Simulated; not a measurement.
# Where the states of 1H-TaS₂ monolayer lie

1H-TaS₂ monolayer, a = 3.282 Å in the plane. Computed with LDA (a plane-wave cutoff of 420 eV and 10 × 10 × 1 k-points). The curves are smoothed (Gaussian, σ = 0.19 eV). Zero is the Fermi level.

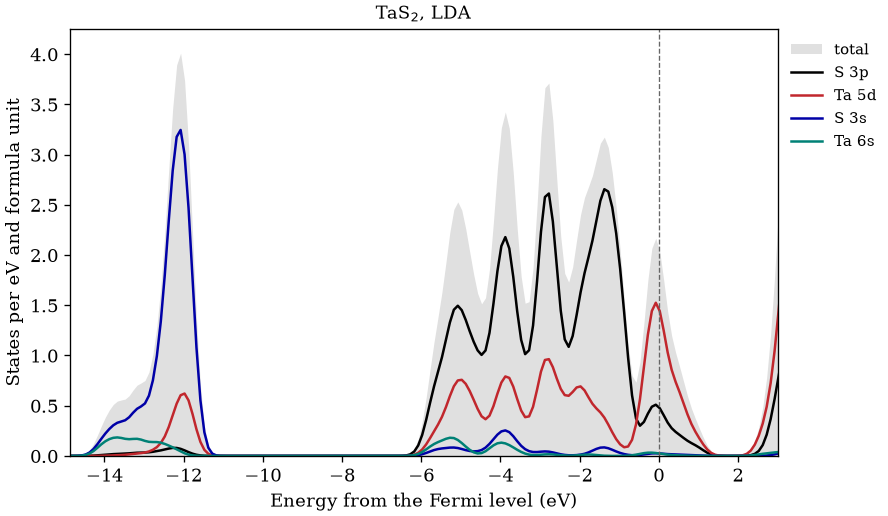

At the Fermi level the density of states is 2.1 states per eV and formula unit, mainly Ta 5d (71 %) with S 3p (23 %). That is read off the smoothed curve; the run's unsmoothed value, 2.8, hangs more on the mesh. The Fermi level lies at a peak of the curve, which within 1.5 eV falls to 0.73 below and 0.019 above. The tallest filled peak in the plot stands near −12.1 eV and is mainly S 3s (81 %) with Ta 5d (15 %).

The run has no spin–orbit coupling, which matters for Ta. The real material distorts into a charge-density wave below some temperature, which this small cell can't hold.

Measured cost: 9.8 s on 4 threads of AMD EPYC 9R14 (Zen 4), shared host (SCF, states at listed k-points, fields at the nuclei and DOS, LDA, spin-polarised, TaS2, 3 atoms, k-mesh 10×10×1, cutoff 420 eV).
